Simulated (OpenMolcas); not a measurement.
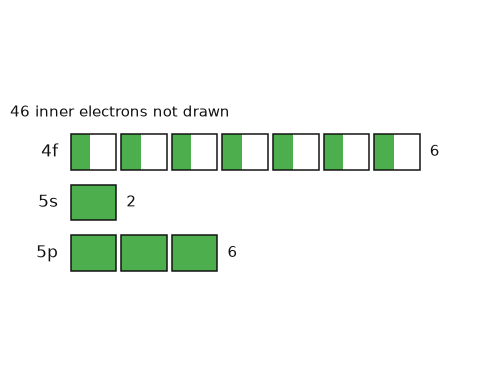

**Figure 1.** The outer shells of the leading configuration of the lowest level: a box for each of the 2l + 1 orbitals, shaded by the share of the shell that is filled, with the electron count at the right.

**Run report: Sm²⁺, multiconfigurational calculation (part 1 of 2)**

System: Sm²⁺, among 4 point charges of −1 e at 2.23 Å, tetrahedron (Td), whose field is part of the energies.
Method: state-averaged CASSCF, active space 6 electrons in the shell 4f, basis ANO-RCC-VDZP, DKH2 scalar Hamiltonian, spin-orbit coupling by RASSI with atomic mean-field integrals (OpenMolcas).

Summary:

| quantity | value |
| --- | --- |
| outcome | converged |
| energy of the lowest spin-free term | −10419.78576 hartree |
| energy of the lowest spin-orbit level | −10419.79823 hartree |
| largest spread among components of a term | 0.0 cm⁻¹ |
| hardware | 1 thread of Arm Neoverse V1, 24 GiB of memory available, shared host |
| wall time | 1.7 min |

Remarks:

Without dynamic correlation the splittings between terms come out too large, often by 20 to 50 %. Caveats: high states of lower spin left out of the spin-orbit mixing; point charges have no covalency; spin-free states above about 44,000 cm⁻¹ are left out of the spin-orbit step.

Input file:
```
&GATEWAY
Coord
1

Sm 0.0 0.0 0.0
Basis=ANO-RCC-VDZP
Group=NoSym
NoMove
AngMom=0.0 0.0 0.0
AMFI
XField
4 Angstrom 0
1.287491 1.287491 1.287491 -1.000000
1.287491 -1.287491 -1.287491 -1.000000
-1.287491 1.287491 -1.287491 -1.000000
-1.287491 -1.287491 1.287491 -1.000000
&SEWARD
&RASSCF
FileOrb=start.orb
Symmetry=1
Spin=7
nActEl=6 0 0
Inactive=27
Ras2=7
CIRoot=7 7 1
SDav=7
CIMx=300
Iter=120 100
PrWF=0.3
OrbListing=Nothing
MaxOrb=0
>>> COPY $Project.JobIph JOB001
&RASSCF
FileOrb=start.orb
Symmetry=1
Spin=5
nActEl=6 0 0
Inactive=27
Ras2=7
CIRoot=140 140 1
SDav=140
CIMx=300
Iter=120 100
PrWF=0.3
OrbListing=Nothing
MaxOrb=0
CIOnly
>>> COPY $Project.JobIph JOB002
&RASSCF
FileOrb=start.orb
Symmetry=1
Spin=3
nActEl=6 0 0
Inactive=27
Ras2=7
CIRoot=162 162 1
SDav=588
CIMx=300
Iter=120 100
PrWF=0.3
OrbListing=Nothing
MaxOrb=0
CIOnly
>>> COPY $Project.JobIph JOB003
&RASSCF
FileOrb=start.orb
Symmetry=1
Spin=1
nActEl=6 0 0
Inactive=27
Ras2=7
CIRoot=162 162 1
SDav=490
CIMx=300
Iter=120 100
PrWF=0.3
OrbListing=Nothing
MaxOrb=0
CIOnly
>>> COPY $Project.JobIph JOB004
&RASSI
NrOfJobIphs=3 7 86 75
1 2 3 4 5 6 7
1 2 3 4 5 6 7 8 9 10 11 12 13 14 15 16 17 18 19 20 21 22 23 24 25 26 27
28 29 30 31 32 33 34 35 36 37 38 39 40 41 42 43 44 45 46 47 48 49 50 51
52 53 54 55 56 57 58 59 60 61 62 63 64 65 66 67 68 69 70 71 72 73 74 75
76 77 78 79 80 81 82 83 84 85 86
1 2 3 4 5 6 7 8 9 10 11 12 13 14 15 16 17 18 19 20 21 22 23 24 25 26 27
28 29 30 31 32 33 34 35 36 37 38 39 40 41 42 43 44 45 46 47 48 49 50 51
52 53 54 55 56 57 58 59 60 61 62 63 64 65 66 67 68 69 70 71 72 73 74 75
IphNames
JOB001
JOB002
JOB003
EJob
SpinOrbit
DIPRint=1.0
SOCoupling=1000.0
Subsets=2
Property=9
'ANGMOM' 1 'ANGMOM' 2 'ANGMOM' 3 'MLTPL  1' 1 'MLTPL  1' 2 'MLTPL  1' 3
'AMFI' 1 'AMFI' 2 'AMFI' 3
SOProperty=3
'ANGMOM' 1 'ANGMOM' 2 'ANGMOM' 3
```

The file start.orb holds starting orbitals from an earlier step. A driver script formed the levels outside the program, from RASSI's spin-orbit matrix and the active-space energies, averaged over the components of each term or state.

Command:
```bash
OMP_NUM_THREADS=1 MOLCAS_MEM=2252 MOLCAS_PROJECT=a pymolcas a.inp > a.log  # once for each step of the input, in one work folder
```

Output (extracts):
```
--- SEWARD ---
Basis set label: SM.ANO-RCC...7S6P4D2F1G.

      Electronic valence basis set:
      ------------------
      Associated Effective Charge  62.000000 au
      Associated Actual Charge     62.000000 au
      Nuclear Model: Point charge

      Shell  nPrim  nBasis  Cartesian Spherical Contaminant
         s      25       7        X
         p      22       6        X
         d      15       4                 X
         f      11       2                 X
         g       4       1                 X
                  Relativistic Douglas-Kroll-Hess integrals:
                    - DKH order of Hamiltonian: 2
                    - DKH order of Properties : 0
                  Atomic mean-field integrals
--- RASSCF ---
Wave function specifications:
      -----------------------------

      Number of closed shell electrons          54
      Number of electrons in active shells       6
      Max number of holes in RAS1 space          0
      Max nr of electrons in RAS3 space          0
      Number of inactive orbitals               27
      Number of active orbitals                  7
      Number of secondary orbitals              34
      Spin quantum number                      3.0
      State symmetry                             1
Orbital specifications:
      -----------------------

      Symmetry species                           1
                                                 a
      Frozen orbitals                            0
      Inactive orbitals                         27
      Active orbitals                            7
      RAS1 orbitals                              0
      RAS2 orbitals                              7
      RAS3 orbitals                              0
      Secondary orbitals                        34
      Deleted orbitals                           0
      Number of basis functions                 68
      Number of CSFs                             7
      Number of root(s) required                 7
      Iter CI   SX   CI       RASSCF       Energy    max ROT     max BLB   max BLB  Level Ln srch  Step   QN
          iter iter root      energy       change     param      element    value   shift minimum  type update
 Nr of preliminary CI iterations:   1
      Total energies have been shifted. Add               -10000.00 au
        1   1    8    0  -419.77171929    0.00E+00  -2.32E-02   21  50 1  5.48E-02*  0.74   0.00    SX    NO
        2   1    8    0  -419.78055071   -8.83E-03* -1.17E-02   18  42 1  3.48E-02*  0.64   0.00    SX    NO
        3   1    8    0  -419.78302835   -2.48E-03*  8.07E-03   21  50 1  1.74E-02*  0.69   0.00    SX    NO
        4   1    8    0  -419.78386932   -8.41E-04* -3.91E-03   16  40 1  1.07E-02*  0.66   0.00    SX    NO
        5   1    7    0  -419.78416313   -2.94E-04*  3.12E-03   18  42 1 -5.81E-03*  0.68   0.78    QN   YES
        6   1    7    0  -419.78429247   -1.29E-04*  2.11E-03   26  46 1  2.51E-03*  0.67   1.68    LS   YES
        7   1    7    0  -419.78431810   -2.56E-05* -2.72E-03   19  48 1 -1.83E-03*  0.67   1.01    QN   YES
        8   1    7    0  -419.78434228   -2.42E-05* -1.53E-03   27  42 1 -6.22E-04*  0.67   1.57    LS   YES
        9   1    6    0  -419.78434591   -3.63E-06*  5.74E-04   27  43 1 -8.74E-04*  0.67   1.01    QN   YES
       10   1    6    0  -419.78434794   -2.03E-06*  8.58E-04   27  43 1 -5.39E-04*  0.67   2.50    LS   YES
       11   1    6    0  -419.78434920   -1.26E-06* -1.69E-04   27  48 1  1.51E-04*  0.67   1.09    QN   YES
       12   1    5    0  -419.78434929   -9.42E-08* -1.05E-04   27  48 1  6.91E-05   0.67   1.62    LS   YES
       13   1    5    0  -419.78434931   -1.62E-08* -5.11E-05   25  37 1  4.73E-05   0.67   1.00    QN   YES
       14   1    5    0  -419.78434932   -9.17E-09   3.27E-05   27  39 1  1.05E-05   0.67   1.31    QN   YES
      Convergence after 14 iterations
       15   1    5    0  -419.78434932   -1.01E-09   3.27E-05   27  48 1 -5.14E-06   0.67   1.31    QN   YES
      Natural orbitals and occupation numbers for root  1
      sym 1:   1.000000   0.000000   1.000000   1.000000   1.000000   1.000000   1.000000
      Natural orbitals and occupation numbers for root  2
      sym 1:   1.000000   1.000000   1.000000   1.000000   0.000000   1.000000   1.000000
      Natural orbitals and occupation numbers for root  3
      sym 1:   1.000000   0.000000   1.000000   1.000000   1.000000   1.000000   1.000000
::    RASSCF root number  1 Total energy: -10419.78576238
::    RASSCF root number  2 Total energy: -10419.78445159
::    RASSCF root number  3 Total energy: -10419.78445159
::    RASSCF root number  4 Total energy: -10419.78445159
::    RASSCF root number  5 Total energy: -10419.78377603
::    RASSCF root number  6 Total energy: -10419.78377603
::    RASSCF root number  7 Total energy: -10419.78377603
--- RASSCF ---
Wave function specifications:
      -----------------------------

      Number of closed shell electrons          54
      Number of electrons in active shells       6
      Max number of holes in RAS1 space          0
      Max nr of electrons in RAS3 space          0
      Number of inactive orbitals               27
      Number of active orbitals                  7
      Number of secondary orbitals              34
      Spin quantum number                      2.0
      State symmetry                             1
Orbital specifications:
      -----------------------

      Symmetry species                           1
                                                 a
      Frozen orbitals                            0
      Inactive orbitals                         27
      Active orbitals                            7
      RAS1 orbitals                              0
      RAS2 orbitals                              7
      RAS3 orbitals                              0
      Secondary orbitals                        34
      Deleted orbitals                           0
      Number of basis functions                 68
      Number of CSFs                           140
      Number of root(s) required               140
      Iter CI   SX   CI       RASSCF       Energy    max ROT     max BLB   max BLB  Level Ln srch  Step   QN
          iter iter root      energy       change     param      element    value   shift minimum  type update
 Nr of preliminary CI iterations:   1
        1   1    0    0-10419.58448134    0.00E+00   0.00E+00   31  56 1 -1.78E-02*  0.00   0.00    SX    NO
      Natural orbitals and occupation numbers for root  1
      sym 1:   0.928200   0.810054   0.782981   0.904652   0.780131   0.868687   0.925296
      Natural orbitals and occupation numbers for root  2
      sym 1:   0.822079   0.810054   0.815928   0.951456   0.950253   0.803081   0.847149
      Natural orbitals and occupation numbers for root  3
      sym 1:   0.806846   0.950671   0.947932   0.840341   0.800968   0.828905   0.824336
::    RASSCF root number  1 Total energy: -10419.68592886
::    RASSCF root number  2 Total energy: -10419.68592886
::    RASSCF root number  3 Total energy: -10419.68567517
::    RASSCF root number  4 Total energy: -10419.68567517
::    RASSCF root number  5 Total energy: -10419.68567517
::    RASSCF root number  6 Total energy: -10419.67224737
::    RASSCF root number  7 Total energy: -10419.67220395
::    RASSCF root number  8 Total energy: -10419.67220395
::    RASSCF root number  9 Total energy: -10419.67220395
::    RASSCF root number 10 Total energy: -10419.67217915
::    RASSCF root number 11 Total energy: -10419.67217915
::    RASSCF root number 12 Total energy: -10419.67126347
::    RASSCF root number 13 Total energy: -10419.67126347
::    RASSCF root number 14 Total energy: -10419.67126347
::    RASSCF root number 15 Total energy: -10419.67097032
::    RASSCF root number 16 Total energy: -10419.67097032
::    RASSCF root number 17 Total energy: -10419.67097032
::    RASSCF root number 18 Total energy: -10419.67067062
::    RASSCF root number 19 Total energy: -10419.67067062
::    RASSCF root number 20 Total energy: -10419.67058545
::    RASSCF root number 21 Total energy: -10419.67058545
::    RASSCF root number 22 Total energy: -10419.67058545
::    RASSCF root number 23 Total energy: -10419.66664833
::    RASSCF root number 24 Total energy: -10419.66664833
::    RASSCF root number 25 Total energy: -10419.66664833
::    RASSCF root number 26 Total energy: -10419.66612413
::    RASSCF root number 27 Total energy: -10419.66612413
::    RASSCF root number 28 Total energy: -10419.66601929
::    RASSCF root number 29 Total energy: -10419.66601929
::    RASSCF root number 30 Total energy: -10419.66601929
--- RASSCF ---
Wave function specifications:
      -----------------------------

      Number of closed shell electrons          54
      Number of electrons in active shells       6
      Max number of holes in RAS1 space          0
      Max nr of electrons in RAS3 space          0
      Number of inactive orbitals               27
      Number of active orbitals                  7
      Number of secondary orbitals              34
      Spin quantum number                      1.0
      State symmetry                             1
Orbital specifications:
      -----------------------

      Symmetry species                           1
                                                 a
      Frozen orbitals                            0
      Inactive orbitals                         27
      Active orbitals                            7
      RAS1 orbitals                              0
      RAS2 orbitals                              7
      RAS3 orbitals                              0
      Secondary orbitals                        34
      Deleted orbitals                           0
      Number of basis functions                 68
      Number of CSFs                           588
      Number of root(s) required               162
      Iter CI   SX   CI       RASSCF       Energy    max ROT     max BLB   max BLB  Level Ln srch  Step   QN
          iter iter root      energy       change     param      element    value   shift minimum  type update
 Nr of preliminary CI iterations:   1
        1   1    0    0-10419.57812413    0.00E+00   0.00E+00   31  56 1 -1.92E-02*  0.00   0.00    SX    NO
      Natural orbitals and occupation numbers for root  1
      sym 1:   0.868351   0.846277   0.849469   0.870870   0.853235   0.847673   0.864124
      Natural orbitals and occupation numbers for root  2
      sym 1:   0.868702   0.852078   0.848482   0.871465   0.849775   0.846033   0.863465
      Natural orbitals and occupation numbers for root  3
      sym 1:   0.871527   0.850150   0.846860   0.861502   0.851402   0.847893   0.870666
::    RASSCF root number  1 Total energy: -10419.60247331
::    RASSCF root number  2 Total energy: -10419.60247331
::    RASSCF root number  3 Total energy: -10419.60247331
::    RASSCF root number  4 Total energy: -10419.59752139
::    RASSCF root number  5 Total energy: -10419.59752139
::    RASSCF root number  6 Total energy: -10419.59752139
::    RASSCF root number  7 Total energy: -10419.59751032
::    RASSCF root number  8 Total energy: -10419.59751032
::    RASSCF root number  9 Total energy: -10419.59746773
::    RASSCF root number 10 Total energy: -10419.59746773
::    RASSCF root number 11 Total energy: -10419.59746773
::    RASSCF root number 12 Total energy: -10419.59742197
::    RASSCF root number 13 Total energy: -10419.59742197
::    RASSCF root number 14 Total energy: -10419.59742197
::    RASSCF root number 15 Total energy: -10419.59727898
::    RASSCF root number 16 Total energy: -10419.59727898
::    RASSCF root number 17 Total energy: -10419.59726972
::    RASSCF root number 18 Total energy: -10419.59726972
::    RASSCF root number 19 Total energy: -10419.59726972
::    RASSCF root number 20 Total energy: -10419.59725333
::    RASSCF root number 21 Total energy: -10419.59707007
::    RASSCF root number 22 Total energy: -10419.59707007
::    RASSCF root number 23 Total energy: -10419.59707007
::    RASSCF root number 24 Total energy: -10419.59706653
::    RASSCF root number 25 Total energy: -10419.59706653
::    RASSCF root number 26 Total energy: -10419.59706653
::    RASSCF root number 27 Total energy: -10419.59384522
::    RASSCF root number 28 Total energy: -10419.59384522
::    RASSCF root number 29 Total energy: -10419.59384522
::    RASSCF root number 30 Total energy: -10419.59383757
--- RASSCF ---
Wave function specifications:
      -----------------------------

      Number of closed shell electrons          54
      Number of electrons in active shells       6
      Max number of holes in RAS1 space          0
      Max nr of electrons in RAS3 space          0
      Number of inactive orbitals               27
      Number of active orbitals                  7
      Number of secondary orbitals              34
      Spin quantum number                      0.0
      State symmetry                             1
Orbital specifications:
      -----------------------

      Symmetry species                           1
                                                 a
      Frozen orbitals                            0
      Inactive orbitals                         27
      Active orbitals                            7
      RAS1 orbitals                              0
      RAS2 orbitals                              7
      RAS3 orbitals                              0
      Secondary orbitals                        34
      Deleted orbitals                           0
      Number of basis functions                 68
      Number of CSFs                           490
      Number of root(s) required               162
      Iter CI   SX   CI       RASSCF       Energy    max ROT     max BLB   max BLB  Level Ln srch  Step   QN
          iter iter root      energy       change     param      element    value   shift minimum  type update
 Nr of preliminary CI iterations:   1
        1   1    0    0-10419.53104955    0.00E+00   0.00E+00   31  56 1 -2.33E-02*  0.00   0.00    SX    NO
      Natural orbitals and occupation numbers for root  1
      sym 1:   0.864959   0.849610   0.851837   0.864959   0.851837   0.851837   0.864959
      Natural orbitals and occupation numbers for root  2
      sym 1:   0.927186   0.495998   0.907482   0.927186   0.907482   0.907482   0.927186
      Natural orbitals and occupation numbers for root  3
      sym 1:   0.362905   0.644961   0.971974   1.047690   0.882287   0.916010   1.174172
::    RASSCF root number  1 Total energy: -10419.56478212
::    RASSCF root number  2 Total energy: -10419.56118461
::    RASSCF root number  3 Total energy: -10419.56115604
::    RASSCF root number  4 Total energy: -10419.56115604
::    RASSCF root number  5 Total energy: -10419.56115604
::    RASSCF root number  6 Total energy: -10419.56111890
::    RASSCF root number  7 Total energy: -10419.56111890
::    RASSCF root number  8 Total energy: -10419.56111890
::    RASSCF root number  9 Total energy: -10419.56104185
::    RASSCF root number 10 Total energy: -10419.56091006
::    RASSCF root number 11 Total energy: -10419.56091006
::    RASSCF root number 12 Total energy: -10419.56091006
::    RASSCF root number 13 Total energy: -10419.56088037
::    RASSCF root number 14 Total energy: -10419.56088037
::    RASSCF root number 15 Total energy: -10419.56059642
::    RASSCF root number 16 Total energy: -10419.56059642
::    RASSCF root number 17 Total energy: -10419.56059642
::    RASSCF root number 18 Total energy: -10419.56056817
::    RASSCF root number 19 Total energy: -10419.56056817
::    RASSCF root number 20 Total energy: -10419.56056817
::    RASSCF root number 21 Total energy: -10419.56000580
::    RASSCF root number 22 Total energy: -10419.56000580
::    RASSCF root number 23 Total energy: -10419.56000436
::    RASSCF root number 24 Total energy: -10419.56000436
::    RASSCF root number 25 Total energy: -10419.56000436
::    RASSCF root number 26 Total energy: -10419.56000151
::    RASSCF root number 27 Total energy: -10419.55582452
::    RASSCF root number 28 Total energy: -10419.55582452
::    RASSCF root number 29 Total energy: -10419.55582436
::    RASSCF root number 30 Total energy: -10419.55582436
```

(Continued in part 2.)
